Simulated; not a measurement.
# KMnF₃: how its magnetic order melts

KMnF₃ (space group Pm3̄m, No. 221), a = 4.189 Å. Exchange couplings were computed with PBEsol+U (a plane-wave cutoff of 420 eV and 3 × 6 × 6 k-points for the magnetic cell of 10 atoms), with U = 4 eV on Mn d, in the antiferromagnetic state. A classical Heisenberg model with these couplings (pairs out to 4.2 Å, 768 spins in a periodic cell) was then sampled by Monte Carlo. The order parameter is 1 when all spins follow the pattern of the state that the couplings come from.

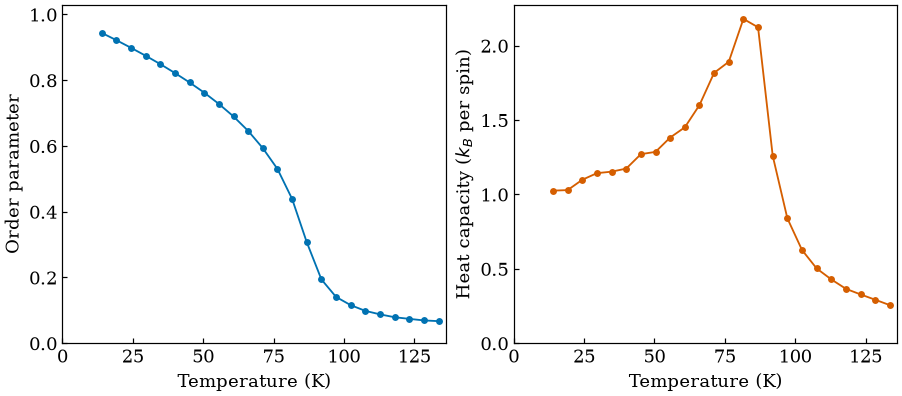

The heat capacity is highest at 82 K, and the order parameter falls through one half at 78 K. Mean-field theory with the same couplings gives 116 K, 42 % more: it leaves out fluctuations, and the small cell moves the peak down by a few per cent too. The heat capacity tends to about 1 k_B per spin at low temperature, as it must for classical spins; real, quantum spins freeze out and it goes to zero. In experiment too, the crystal is an antiferromagnet.

The run (SCF, exchange couplings and bands, from a saved state, PBEsol+U, spin-polarised, KMnF3, 10 atoms, k-mesh 3×6×6, cutoff 420 eV) took 84 s on 4 threads of Arm Neoverse V1, shared host. The earlier runs whose files it reads are not counted.
